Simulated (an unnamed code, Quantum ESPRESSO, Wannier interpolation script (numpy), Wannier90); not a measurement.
# Spin Hall response of MgPd, part 3 of 3

How well does MgPd turn a charge current into a spin current?

Quantum ESPRESSO and Wannier90; PBE, plane waves, spinors with spin–orbit coupling; Wannier interpolation.

So far. Step 2 (The state with spin–orbit coupling): The run, held to time reversal, converged; its Fermi energy lies at 13.89 eV on this program's zero. Step 6 (A changed input): Every frozen state needs a function of its own, and at some k-point this window holds more states than there are functions. The top of the frozen window has to come down.

In doubt: a PseudoDojo file used here is known to give poor structures and forces, which bears on pressures, cells, forces and phonons.

## 10. Spin Hall conductivity by postw90

Level of this step: PBE plane-wave DFT on spinors with spin-orbit coupling, PseudoDojo norm-conserving fully relativistic potentials; Wannier interpolation, rigid bands, intrinsic parts (Wannier90).

postw90 gives one component by its own formula, as a check of size and sign.

Contents of w.win:

```
(the same file with)
berry = true
berry_task = shc
shc_method = qiao
berry_kmesh = 20 20 20
shc_alpha = 1
shc_beta = 2
shc_gamma = 3
kubo_adpt_smr = false
kubo_smr_fixed_en_width = 0.05
fermi_energy_min = 12.8946
fermi_energy_max = 14.8946
fermi_energy_step = 0.1
```

The run is started by

```
> OMP_NUM_THREADS=1 mpirun -n 2 postw90.x w > shc.out
```

The log of the run:

```text
[excerpt: banners, tables of k-points and intermediate centres left out]
                                    SYSTEM
                                    ------
                              Lattice Vectors (Ang)
                    a_1     3.160000   0.000000   0.000000
                    a_2     0.000000   3.160000   0.000000
                    a_3     0.000000   0.000000   3.160000
                   Unit Cell Volume:      31.55450  (Ang^3)
                        Reciprocal-Space Vectors (Ang^-1)
                    b_1     1.988350   0.000000   0.000000
                    b_2     0.000000   1.988350   0.000000
                    b_3     0.000000   0.000000   1.988350
 *----------------------------------------------------------------------------*
 |   Site       Fractional Coordinate          Cartesian Coordinate (Ang)     |
 +----------------------------------------------------------------------------+
 | mg   1   0.00000   0.00000   0.00000   |    0.00000   0.00000   0.00000    |
 | pd   1   0.50000   0.50000   0.50000   |    1.58000   1.58000   1.58000    |
 *----------------------------------------------------------------------------*
 *-------------------------------- POSTW90 -----------------------------------*
 |  Number of Wannier Functions               :                26             |
 |  Number of electrons per state             :                 1             |
 |  Scissor shift applied to conduction bands :             0.000             |
 |  Number of valence bands                   :       not defined             |
 |  Fermi energy     :      21 steps from   12.895 to   14.895 eV             |
 |  Output verbosity (1=low, 5=high)          :                 1             |
 |  Timing Level (1=low, 5=high)              :                 1             |
[... cut ...]
 +----------------------------------------------------------------------------+
 | Completeness relation is fully satisfied [Eq. (B1), PRB 56, 12847 (1997)]  |
 +----------------------------------------------------------------------------+
 |                  b_k Vectors (Ang^-1) and Weights (Ang^2)                  |
 |                  ----------------------------------------                  |
 |            No.         b_k(x)      b_k(y)      b_k(z)        w_b           |
 |            ---        --------------------------------     --------        |
 +----------------------------------------------------------------------------+
 |                           b_k Directions (Ang^-1)                          |
 |                           -----------------------                          |
 |            No.           x           y           z                         |
 |            ---        --------------------------------                     |
 +----------------------------------------------------------------------------+
 Reading restart information from file w.chk :
 written on   at 20:35:01 ... done
 Reading overlaps from w.mmn in get_AA_R
 Reading spin matrices from w.spn in get_SS_R : Created
 Reading spin matrices from w.spn in get_SHC_R : Created
 Reading overlaps from w.mmn in get_SHC_R
 Properties calculated in module  b e r r y
   * Spin Hall Conductivity
     Qiao's SHC (Phys.Rev.B 98.214402)
     Fermi energy scan
 Calculation started
   k-points       wall      diff
 Interpolation grid: 20 20 20
 Using fixed smearing
       fixed smearing width    0.050 eV
 Output data files related to Spin Hall conductivity:
   * w-shc-fermiscan.dat
 All done: postw90 exiting
```

T = 0 K, mesh [20, 20, 20]. The spin Hall conductivity, z:xy by shift of the Fermi energy, zero at the Fermi energy typed for the model:

| shift of the Fermi energy (eV) | spin Hall conductivity, z:xy ((hbar/e) S/cm) |
| --- | --- |
| -1.000 | 109 |
| -0.900 | 87.2 |
| -0.800 | 81.3 |
| -0.700 | 50.2 |
| -0.600 | -124 |
| -0.500 | -130 |
| -0.400 | -147 |
| -0.300 | -93.4 |
| -0.200 | 396 |
| -0.100 | -4.6 |
| 0.000 | -65.5 |
| 0.100 | 816 |
| 0.200 | 85.5 |
| 0.300 | 279 |
| 0.400 | 247 |
| 0.500 | 119 |
| 0.600 | 208 |
| 0.700 | 216 |
| 0.800 | 128 |
| 0.900 | 72.9 |
| 1.000 | 178 |

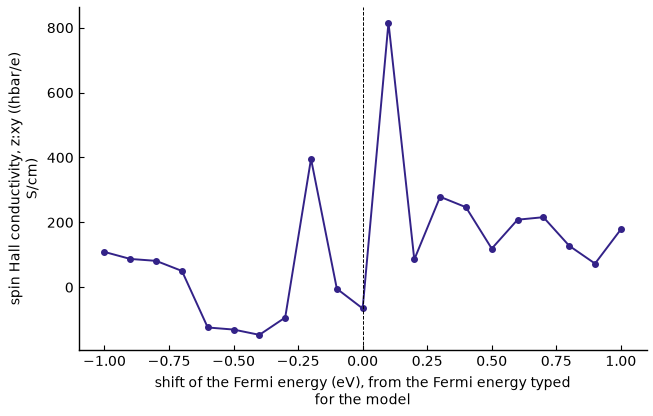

Spin Hall conductivity, z:xy, plotted against shift of the Fermi energy.

The scan is centred on the Fermi energy typed for the model. At zero temperature and on this coarse mesh it is a rough check.

## 11. What came out

| Item | Value |
| --- | --- |
| Hall conductivities | none obtained |

**Reading.** No Hall value is taken from this chain: the model missed its limits, as told above.

[Logs and program files are shortened in this print: banners, set-up blocks, solver, clock and traceback lines can be left out without a mark of their own.]

[Logs are printed without paths, hosts, clocks, repeated set-up lines and the standing remarks that a program may print on its own settings, such as how far it seeks lower states.]

[Hosts, paths, dates, database ids (printed as entryN), source tags and the programs' standing remarks are cut or masked in the printed files.]

[Where a cell is said to come from a database of computed structures, the database is the Materials Project.]

[Lattice constants of own cells that a recipe calls measured were typed without a cited source.]

[This study's Quantum ESPRESSO runs used version 7.5.]
